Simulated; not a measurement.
## Geometry relaxation of C$_{2}$H$_{8}$AlN (part 1 of 2)

- system: C$_{2}$H$_{8}$AlN
- method: RKS PBE0-D4/def2-TZVP

The geometry is a transition state displaced along its imaginary mode. The reaction was set up to form N2–H4 and to break Al1–N2 and Al1–H4 (atoms counted from 1 in the order of the input); sticks are drawn by distance alone. Figures and captions count atoms from 1; the log counts them from 0 in places.

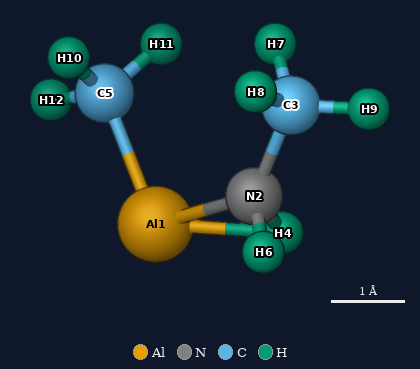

**Figure 1.** The input geometry (ball-and-stick view, seen at a tilt; atoms are numbered from 1 in the order of the input). Sticks mark near contacts. Bond lengths as drawn: Al–C 1.99 Å, Al–H 1.85 Å, Al–N 2.02 Å, C–H 1.09 to 1.10 Å, C–N 1.49 Å and H–N 1.02 to 1.09 Å.

## Results in brief

- outcome: converged
- total energy: −10284.9620 eV
- mean-field energy: −10284.7707 eV
- dispersion energy: −0.1913 eV
- SCF solution under orbital rotations: stable
- largest force (length of the vector) at the end: 0.002 eV/Å
- dipole moment: 5.00 D
- hardware: 4 threads of Arm Neoverse V1, 23 GiB of memory available, shared host
- wall time: 1.8 min (CPU time 6.7 min)
- peak memory: 0.41 GiB

## Input file
```yaml
crystal:
  periodic: [false, false, false]
  atoms:
    - {symbol: Al, position_ang: [-1.703454, -0.079795, -0.466004]}
    - {symbol: N, position_ang: [-0.400818, -0.613451, 0.981810]}
    - {symbol: C, position_ang: [1.065307, -0.432972, 1.158708]}
    - {symbol: H, position_ang: [-0.906643, -1.440747, 0.493397]}
    - {symbol: C, position_ang: [-0.550802, 0.949269, -1.716414]}
    - {symbol: H, position_ang: [-0.843268, -0.723487, 1.899813]}
    - {symbol: H, position_ang: [1.531160, -0.219061, 0.196136]}
    - {symbol: H, position_ang: [1.277661, 0.418103, 1.823446]}
    - {symbol: H, position_ang: [1.529261, -1.320149, 1.596054]}
    - {symbol: H, position_ang: [-0.109523, 1.854065, -1.270672]}
    - {symbol: H, position_ang: [0.273093, 0.343077, -2.121232]}
    - {symbol: H, position_ang: [-1.161874, 1.265150, -2.575041]}
basis:
  gaussian: {orbitals: def2-TZVP}
hamiltonian: {xc: pbe0, dispersion: d4}
relax: {f_tol: 0.005, max_steps: 200}
```

Command:
```bash
dft run in.yaml --threads 4 --pin off --events-out ev --progress --plain --max-ram 9574MiB
```

## What the program printed
```
Functional definition: PBE0
  name "PBE0"
  cite "Adamo & Barone, J. Chem. Phys. 110, 6158 (1999) doi:10.1063/1.478522"
  cite "Perdew, Burke & Ernzerhof, Phys. Rev. Lett. 77, 3865 (1996) doi:10.1103/PhysRevLett.77.3865"
  parent pbe
  parameter a = 0.25
  parameter kappa = 0.804
  parameter beta = 0.06672455060314922
  exchange = (1 - a)*pbe_x(kappa = kappa, mu = beta*pi^2/3) + a*exact_x
  correlation = pbe_c(beta = beta)
1146 factors; their error is unknown
mean field evaluation 1: about -10271.4758 eV, gradient 7.5e1 eV
mean field evaluation 2: about -10259.4428 eV, gradient 9.8e1 eV
mean field evaluation 4: about -10283.8991 eV, gradient 6.9e0 eV
mean field evaluation 8: about -10284.0026 eV, gradient 9.0e-2 eV
mean field evaluation 16: about -10284.0038 eV, gradient 4.7e-5 eV
mean field -10284.00378894 eV, -377.9301684955 hartree, gradient 4.7e-5 eV, S^2 0.000000; 0 other end points of the search recorded, 0 dependent functions left out
the calculation of the forces begins
reference -10284.00382088 eV, -377.9301696692 hartree; 20, 20 occupied and 158, 158 virtual orbitals, 1146 factors
relax step   1: F+E_penalty+E_count = -10284.17669276 eV  Δ(F+E_penalty+E_count) = +0.000e0 eV  max|allowed force component| = 1.795e0 eV/Å  Δτ_max = 0.0000 Å  (27 SCF iters, accepted)
these checks for a lower state are left out or cut short: starts, cluster_reference, orbital_swaps, neighbouring_geometries, increment
1146 factors; their error is unknown
mean field -10284.36747830 eV, -377.9435338330 hartree, gradient 1.7e-5 eV, S^2 0.000000; 0 other end points of the search recorded, 0 dependent functions left out
[... from here on the field's lines of each further geometry are left out, up to the last ...]
relax step   2: F+E_penalty+E_count = -10284.55422983 eV  Δ(F+E_penalty+E_count) = -3.775e-1 eV  max|allowed force component| = 1.451e0 eV/Å  Δτ_max = 0.1798 Å  (31 SCF iters, accepted)
relax step   3: F+E_penalty+E_count = -10284.79378907 eV  Δ(F+E_penalty+E_count) = -2.396e-1 eV  max|allowed force component| = 1.729e0 eV/Å  Δτ_max = 0.1948 Å  (32 SCF iters, accepted)
relax step   4: F+E_penalty+E_count = -10284.90183549 eV  Δ(F+E_penalty+E_count) = -1.080e-1 eV  max|allowed force component| = 6.024e-1 eV/Å  Δτ_max = 0.1690 Å  (30 SCF iters, accepted)
relax step   5: F+E_penalty+E_count = -10284.82434482 eV  Δ(F+E_penalty+E_count) = +7.749e-2 eV  max|allowed force component| = 6.744e-1 eV/Å  Δτ_max = 0.1999 Å  (30 SCF iters, rejected (line search))
relax step   6: F+E_penalty+E_count = -10284.92161544 eV  Δ(F+E_penalty+E_count) = -1.978e-2 eV  max|allowed force component| = 1.008e-1 eV/Å  Δτ_max = 0.0962 Å  (31 SCF iters, accepted)
relax step   7: F+E_penalty+E_count = -10284.92617778 eV  Δ(F+E_penalty+E_count) = -4.562e-3 eV  max|allowed force component| = 1.126e-1 eV/Å  Δτ_max = 0.0894 Å  (30 SCF iters, accepted)
relax step   8: F+E_penalty+E_count = -10284.92862558 eV  Δ(F+E_penalty+E_count) = -2.448e-3 eV  max|allowed force component| = 9.641e-2 eV/Å  Δτ_max = 0.0735 Å  (31 SCF iters, accepted)
relax step   9: F+E_penalty+E_count = -10284.93019721 eV  Δ(F+E_penalty+E_count) = -1.572e-3 eV  max|allowed force component| = 6.467e-2 eV/Å  Δτ_max = 0.0330 Å  (31 SCF iters, accepted)
relax step  10: F+E_penalty+E_count = -10284.93169623 eV  Δ(F+E_penalty+E_count) = -1.499e-3 eV  max|allowed force component| = 8.593e-2 eV/Å  Δτ_max = 0.0672 Å  (31 SCF iters, accepted)
relax step  11: F+E_penalty+E_count = -10284.93247863 eV  Δ(F+E_penalty+E_count) = -7.824e-4 eV  max|allowed force component| = 1.506e-1 eV/Å  Δτ_max = 0.0777 Å  (30 SCF iters, accepted)
relax step  12: F+E_penalty+E_count = -10284.93317696 eV  Δ(F+E_penalty+E_count) = -6.983e-4 eV  max|allowed force component| = 2.090e-1 eV/Å  Δτ_max = 0.0728 Å  (31 SCF iters, accepted)
relax step  13: F+E_penalty+E_count = -10284.93535963 eV  Δ(F+E_penalty+E_count) = -2.183e-3 eV  max|allowed force component| = 1.991e-1 eV/Å  Δτ_max = 0.0385 Å  (30 SCF iters, accepted)
relax step  14: F+E_penalty+E_count = -10284.93834734 eV  Δ(F+E_penalty+E_count) = -2.988e-3 eV  max|allowed force component| = 1.057e-1 eV/Å  Δτ_max = 0.0771 Å  (30 SCF iters, accepted)
relax step  15: F+E_penalty+E_count = -10284.94041371 eV  Δ(F+E_penalty+E_count) = -2.066e-3 eV  max|allowed force component| = 1.495e-1 eV/Å  Δτ_max = 0.1099 Å  (30 SCF iters, accepted)
relax step  16: F+E_penalty+E_count = -10284.94242474 eV  Δ(F+E_penalty+E_count) = -2.011e-3 eV  max|allowed force component| = 1.188e-1 eV/Å  Δτ_max = 0.0435 Å  (31 SCF iters, accepted)
relax step  17: F+E_penalty+E_count = -10284.94447193 eV  Δ(F+E_penalty+E_count) = -2.047e-3 eV  max|allowed force component| = 2.120e-1 eV/Å  Δτ_max = 0.1466 Å  (31 SCF iters, accepted)
relax step  18: F+E_penalty+E_count = -10284.94779094 eV  Δ(F+E_penalty+E_count) = -3.319e-3 eV  max|allowed force component| = 8.468e-2 eV/Å  Δτ_max = 0.0277 Å  (31 SCF iters, accepted)
relax step  19: F+E_penalty+E_count = -10284.95052495 eV  Δ(F+E_penalty+E_count) = -2.734e-3 eV  max|allowed force component| = 6.838e-2 eV/Å  Δτ_max = 0.0757 Å  (31 SCF iters, accepted)
relax step  20: F+E_penalty+E_count = -10284.95083799 eV  Δ(F+E_penalty+E_count) = -3.130e-4 eV  max|allowed force component| = 2.003e-1 eV/Å  Δτ_max = 0.0801 Å  (31 SCF iters, accepted)
relax step  21: F+E_penalty+E_count = -10284.95298316 eV  Δ(F+E_penalty+E_count) = -2.145e-3 eV  max|allowed force component| = 4.593e-2 eV/Å  Δτ_max = 0.0299 Å  (30 SCF iters, accepted)
relax step  22: F+E_penalty+E_count = -10284.95371346 eV  Δ(F+E_penalty+E_count) = -7.303e-4 eV  max|allowed force component| = 3.457e-2 eV/Å  Δτ_max = 0.0517 Å  (30 SCF iters, accepted)
relax step  23: F+E_penalty+E_count = -10284.95420929 eV  Δ(F+E_penalty+E_count) = -4.958e-4 eV  max|allowed force component| = 1.218e-1 eV/Å  Δτ_max = 0.0959 Å  (31 SCF iters, accepted)
relax step  24: F+E_penalty+E_count = -10284.95514420 eV  Δ(F+E_penalty+E_count) = -9.349e-4 eV  max|allowed force component| = 7.447e-2 eV/Å  Δτ_max = 0.0270 Å  (30 SCF iters, accepted)
relax step  25: F+E_penalty+E_count = -10284.95521750 eV  Δ(F+E_penalty+E_count) = -7.330e-5 eV  max|allowed force component| = 1.155e-1 eV/Å  Δτ_max = 0.0229 Å  (30 SCF iters, accepted)
relax step  26: F+E_penalty+E_count = -10284.95680269 eV  Δ(F+E_penalty+E_count) = -1.585e-3 eV  max|allowed force component| = 1.777e-2 eV/Å  Δτ_max = 0.0560 Å  (29 SCF iters, accepted)
relax step  27: F+E_penalty+E_count = -10284.95231325 eV  Δ(F+E_penalty+E_count) = +4.489e-3 eV  max|allowed force component| = 4.276e-1 eV/Å  Δτ_max = 0.1985 Å  (30 SCF iters, rejected (line search))
relax step  28: F+E_penalty+E_count = -10284.95686525 eV  Δ(F+E_penalty+E_count) = -6.255e-5 eV  max|allowed force component| = 4.697e-2 eV/Å  Δτ_max = 0.0209 Å  (30 SCF iters, accepted)
relax step  29: F+E_penalty+E_count = -10284.95857564 eV  Δ(F+E_penalty+E_count) = -1.710e-3 eV  max|allowed force component| = 6.651e-2 eV/Å  Δτ_max = 0.0975 Å  (30 SCF iters, accepted)
relax step  30: F+E_penalty+E_count = -10284.95746913 eV  Δ(F+E_penalty+E_count) = +1.107e-3 eV  max|allowed force component| = 2.733e-1 eV/Å  Δτ_max = 0.1199 Å  (31 SCF iters, rejected (line search))
relax step  31: F+E_penalty+E_count = -10284.95498036 eV  Δ(F+E_penalty+E_count) = +3.595e-3 eV  max|allowed force component| = 1.915e-1 eV/Å  Δτ_max = 0.0599 Å  (31 SCF iters, rejected (line search))
relax step  32: F+E_penalty+E_count = -10284.95931992 eV  Δ(F+E_penalty+E_count) = -7.443e-4 eV  max|allowed force component| = 2.806e-2 eV/Å  Δτ_max = 0.0299 Å  (30 SCF iters, accepted)
relax step  33: F+E_penalty+E_count = -10284.96037042 eV  Δ(F+E_penalty+E_count) = -1.050e-3 eV  max|allowed force component| = 5.374e-2 eV/Å  Δτ_max = 0.0732 Å  (30 SCF iters, accepted)
relax step  34: F+E_penalty+E_count = -10284.96017442 eV  Δ(F+E_penalty+E_count) = +1.960e-4 eV  max|allowed force component| = 1.700e-1 eV/Å  Δτ_max = 0.1056 Å  (31 SCF iters, rejected (line search))
relax step  35: F+E_penalty+E_count = -10284.95857577 eV  Δ(F+E_penalty+E_count) = +1.795e-3 eV  max|allowed force component| = 2.249e-1 eV/Å  Δτ_max = 0.0528 Å  (30 SCF iters, rejected (line search))
relax step  36: F+E_penalty+E_count = -10284.96089074 eV  Δ(F+E_penalty+E_count) = -5.203e-4 eV  max|allowed force component| = 6.333e-3 eV/Å  Δτ_max = 0.0260 Å  (30 SCF iters, accepted)
relax step  37: F+E_penalty+E_count = -10284.96147076 eV  Δ(F+E_penalty+E_count) = -5.800e-4 eV  max|allowed force component| = 1.463e-2 eV/Å  Δτ_max = 0.0549 Å  (30 SCF iters, accepted)
relax step  38: F+E_penalty+E_count = -10284.96123015 eV  Δ(F+E_penalty+E_count) = +2.406e-4 eV  max|allowed force component| = 1.032e-1 eV/Å  Δτ_max = 0.0810 Å  (31 SCF iters, rejected (line search))
relax step  39: F+E_penalty+E_count = -10284.96179395 eV  Δ(F+E_penalty+E_count) = -3.232e-4 eV  max|allowed force component| = 1.609e-2 eV/Å  Δτ_max = 0.0394 Å  (30 SCF iters, accepted)
relax step  40: F+E_penalty+E_count = -10284.96186772 eV  Δ(F+E_penalty+E_count) = -7.377e-5 eV  max|allowed force component| = 3.618e-2 eV/Å  Δτ_max = 0.0400 Å  (30 SCF iters, accepted)
relax step  41: F+E_penalty+E_count = -10284.96191449 eV  Δ(F+E_penalty+E_count) = -4.677e-5 eV  max|allowed force component| = 1.090e-2 eV/Å  Δτ_max = 0.0032 Å  (31 SCF iters, accepted)
relax step  42: F+E_penalty+E_count = -10284.96190342 eV  Δ(F+E_penalty+E_count) = +1.107e-5 eV  max|allowed force component| = 6.581e-3 eV/Å  Δτ_max = 0.0060 Å  (31 SCF iters, rejected (line search))
the calculation of the forces begins
reference -10284.77065934 eV, -377.9583504628 hartree; 20, 20 occupied and 158, 158 virtual orbitals, 1146 factors
relax step  43: F+E_penalty+E_count = -10284.96192594 eV  Δ(F+E_penalty+E_count) = -1.145e-5 eV  max|allowed force component| = 1.480e-3 eV/Å  Δτ_max = 0.0029 Å  (32 SCF iters, accepted)
1146 factors; their error is unknown
mean field evaluation 320: about -10261.4471 eV, gradient 9.5e1 eV
```

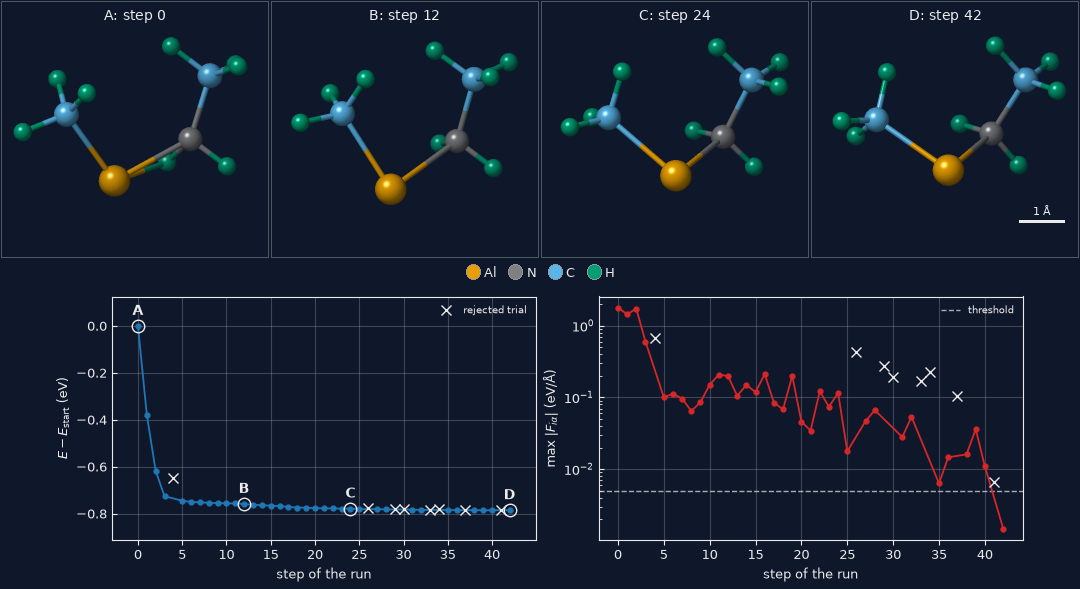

**Figure 2.** Frames of the relaxation (ball-and-stick view, seen at a tilt) above the curves, on which the letters mark them (the first geometry is step 0 here and step 1 in the log).

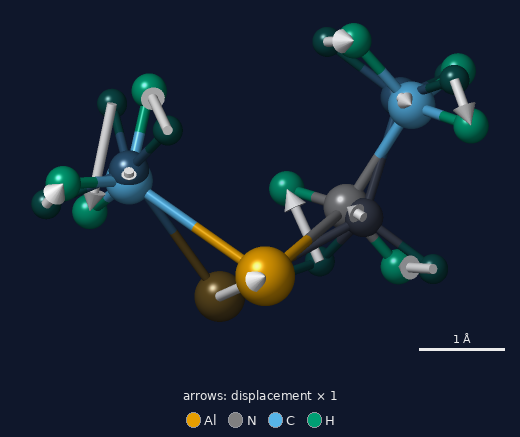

**Figure 3.** Start (faint) and end (solid) with the displacements as white arrows, at true length (ball-and-stick view, seen at a tilt). The two geometries are laid on each other by the best rigid fit. The largest move after the best rigid fit is that of H11, 1.34 Å. By element the largest moves are H 1.34 Å, Al 1.26 Å, N 0.29 Å, C 0.23 Å. Among the contacts that change: Al1–H4 1.846 → 2.741 Å, Al1–N2 2.019 → 2.225 Å, N2–H4 1.086 → 1.016 Å, Al1–C5 1.988 → 2.021 Å. Among the angles that change: Al1–N2–H4 65.1° → 109.8°, Al1–N2–C3 133.5° → 109.8°, C3–N2–H4 127.2° → 110.4°. After 42 geometry steps the energy has fallen by 0.785 eV. Largest force component: 1.8 eV/Å at the start, 0.0015 eV/Å at the end. The line search rejected the trial steps at points 4, 26, 29, 30, 33, 34, 37, 41 (counted from 0) and went back. (Atoms are counted from 1 in the order of the input.)

```
mean field -10284.77062790 eV, -377.9583493074 hartree, gradient 2.4e-5 eV, S^2 0.000000; 1 other end points of the search recorded, 0 dependent functions left out
the calculation of the forces begins
reference -10284.77065934 eV, -377.9583504628 hartree; 20, 20 occupied and 158, 158 virtual orbitals, 1146 factors
Total energy: -10284.96195738 eV, -377.9653805362 hartree
Atom 0 at    -1.562932     0.930476     0.037914 Å, force     0.000777    -0.000643    -0.000899 eV/Å
Atom 1 at    -0.288498    -0.749946     0.746880 Å, force     0.000076    -0.000772     0.000343 eV/Å
Atom 2 at     0.934259    -0.221590     1.360974 Å, force    -0.000604     0.000319     0.000075 eV/Å
Atom 3 at    -0.059108    -1.360693    -0.031563 Å, force    -0.000258     0.000013     0.000756 eV/Å
Atom 4 at    -0.623608     0.760816    -1.743282 Å, force     0.000236     0.001480    -0.000210 eV/Å
Atom 5 at    -0.812326    -1.294887     1.422446 Å, force     0.000382     0.000814    -0.000777 eV/Å
Atom 6 at     1.506168     0.319713     0.606883 Å, force    -0.000169     0.000272     0.000247 eV/Å
Atom 7 at     0.658455     0.484641     2.146629 Å, force     0.000099    -0.000587    -0.000062 eV/Å
Atom 8 at     1.567133    -1.002399     1.789097 Å, force     0.000242     0.000063    -0.000466 eV/Å
Atom 9 at     0.473127     0.792987    -1.667157 Å, force    -0.000386    -0.000173     0.000447 eV/Å
Atom 10 at    -0.878431    -0.201020    -2.215629 Å, force    -0.000586    -0.000198     0.000473 eV/Å
Atom 11 at    -0.914138     1.541903    -2.453191 Å, force     0.000191    -0.000589     0.000074 eV/Å
Dipole moment:     0.654452    -0.763316     0.270108 e Å
```

## Trajectory as extended XYZ (Å, eV, eV/Å), 18 of the 43 frames kept, from step=1 to step=43
```
12
Properties=species:S:1:pos:R:3:forces:R:3 step=1 energy=-10284.17669
Al   -1.7035   -0.0798   -0.4660   -1.0961   0.9302  -0.7012
N    -0.4008   -0.6135    0.9818   -0.3999  -0.0632   0.7695
C     1.0653   -0.4330    1.1587   -0.0838  -0.4452  -0.2629
H    -0.9066   -1.4407    0.4934    1.7951  -0.5075   0.7135
C    -0.5508    0.9493   -1.7164    0.1323   0.0926  -0.0199
H    -0.8433   -0.7235    1.8998    0.0162   0.3241  -0.2987
H     1.5312   -0.2191    0.1961   -0.0991  -0.0602   0.0029
H     1.2777    0.4181    1.8234   -0.4084  -0.2081  -0.2147
H     1.5293   -1.3201    1.5961    0.0439   0.0057  -0.0563
H    -0.1095    1.8541   -1.2707   -0.0231  -0.0941  -0.0679
H     0.2731    0.3431   -2.1212   -0.0045   0.0507   0.0083
H    -1.1619    1.2651   -2.5750    0.1273  -0.0251   0.1276
12
Properties=species:S:1:pos:R:3:forces:R:3 step=3 energy=-10284.79379
Al   -1.8523   -0.0154   -0.4861   -0.3289   0.3306  -0.2430
N    -0.4351   -0.6535    0.9533   -0.2725  -1.7286  -0.1822
C     1.0124   -0.4313    1.0686    0.0719   0.2017   0.0772
H    -0.6353   -1.6481    0.6396    0.4026   1.1999   0.5530
C    -0.5275    0.9538   -1.6436    0.0245  -0.0233  -0.0719
H    -0.8918   -0.6112    1.8653    0.0789   0.0270  -0.1538
H     1.4405   -0.3233    0.0708   -0.0367  -0.0192   0.0680
H     1.1712    0.5034    1.6130    0.0620  -0.0951  -0.0965
H     1.5201   -1.2438    1.5999   -0.0320   0.1099  -0.0387
H    -0.0590    1.8093   -1.1370   -0.0069  -0.0036   0.0075
H     0.2907    0.3148   -2.0084   -0.0169   0.0031   0.0143
H    -1.0338    1.3452   -2.5356    0.0539  -0.0025   0.0662
```
